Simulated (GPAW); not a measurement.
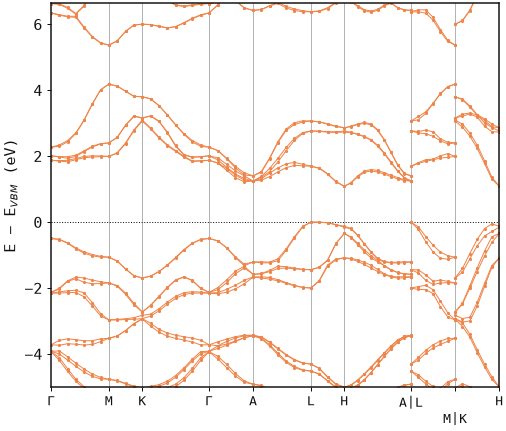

Band structure. Energies are counted from the top of the valence band.

System: Se, space group P3_121, 3 atoms in the cell.

```cif
data_structure
_symmetry_space_group_name_H-M 'P 1'
_symmetry_Int_Tables_number 1
_cell_length_a 4.3662
_cell_length_b 4.3662
_cell_length_c 4.9536
_cell_angle_alpha 90.000
_cell_angle_beta 90.000
_cell_angle_gamma 120.000
_cell_volume 81.78
loop_
_atom_site_label
_atom_site_type_symbol
_atom_site_fract_x
_atom_site_fract_y
_atom_site_fract_z
_atom_site_occupancy
Se1 Se 0.77460 0.77460 0.00000 1
Se2 Se 0.00000 0.22540 0.66667 1
Se3 Se 0.22540 0.00000 0.33333 1
```

Method: TPSS, GPAW PAW data sets (gpaw-data 1.2.1), spin-orbit coupling, no magnetisation, 5×5×4 k mesh, 600 eV cutoff, Fermi-Dirac smearing of 0.05 eV (GPAW 26.7.0).

> Is there a gap? Give its size, its kind and where the band edges lie.

A semiconductor. The gap along this path is 1.09 eV and indirect, from the valence-band top at L to the conduction-band bottom at H; the smallest direct gap is 1.22 eV, at H.

> How much do the top valence band and the lowest conduction band disperse along the path?

The top valence band spans 1.7 eV and the lowest conduction band 2.0 eV.

> What are the direct gaps at H, L and A?

The direct gaps are 1.22 eV at H, 1.70 eV at L and 2.46 eV at A.

Spin-orbit coupling was added after a scalar SCF, so levels and gaps hold it while energy, forces, pressure and moments don't. This program's spin-orbit splittings come out too wide for heavy elements. The PAW data sets were made with another functional. LDA, GGA and most meta-GGA functionals understate gaps.

Run time: the TPSS band structure behind this (3 atoms in its input) took 2.1 min of wall time on one thread of Intel Xeon Platinum 8488C (Sapphire Rapids). The host was shared with other jobs, which can slow a run.
